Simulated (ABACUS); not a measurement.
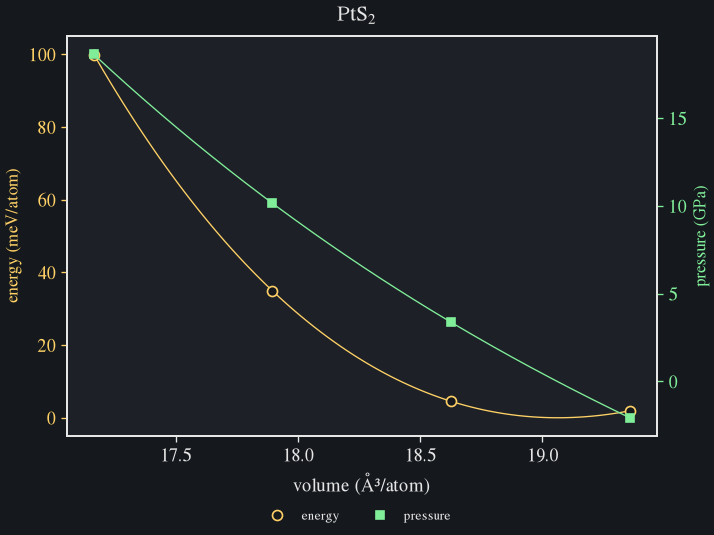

The figure shows the energy and pressure against volume for PtS₂, space group P-3m1 (No. 164).

Starting cell:
```cif
data_structure
_symmetry_space_group_name_H-M 'P 1'
_symmetry_Int_Tables_number 1
_cell_length_a 3.5432
_cell_length_b 3.5432
_cell_length_c 5.0388
_cell_angle_alpha 90.000
_cell_angle_beta 90.000
_cell_angle_gamma 120.000
_cell_volume 54.78
loop_
_atom_site_label
_atom_site_type_symbol
_atom_site_fract_x
_atom_site_fract_y
_atom_site_fract_z
_atom_site_occupancy
Pt1 Pt 0.00000 0.00000 0.00000 1
S1 S 0.66667 0.33333 0.77300 1
S2 S 0.33333 0.66667 0.22700 1
```

Computed with ABACUS 3.10.1: DFT in plane waves or numerical atomic orbitals with pseudopotentials, no spin polarisation; energies at scaled volumes of the given cell, shape and fractions fixed, counted from the fit's minimum, third-order Birch-Murnaghan fit. Level: PBEsol.

| setting | value |
| --- | --- |
| k mesh | 7×7×4 |
| occupations | Fermi–Dirac |
| smearing width | 0.05 eV |
| potentials | PseudoDojo NC SR 0.5 PBE stringent |
| wave cutoff | 1143 eV |
| density cutoff | 4572 eV |
| program settings | basis pw |

### How stiff is the solid, and where is its volume at rest?

A third-order Birch–Murnaghan fit gives V0 = 19.06 Å³/atom, B0 = 139 GPa and B′ = 4.7.

### Read off the course of the pressure.

It falls from 18.63 GPa at volume 17.17 Å³/atom to −2.07 GPa at 19.36 Å³/atom, and changes sign near 19.08 Å³/atom.

Note: spin-orbit coupling left out, heavy elements; shape and atomic fractions are frozen while scaling, which makes layered, chain and framework solids too stiff.

Cost: 5 timed runs behind this (PBEsol equation of state; inputs of 3 atoms) took 16 to 67 s of wall time each (median 17 s), on 4 MPI ranks of Intel Xeon Platinum 8259CL (Skylake/Cascade Lake). Launch command: `OMP_NUM_THREADS=1 mpirun -np 4 abacus > log`. The hosts were shared with other jobs, which can slow a run.
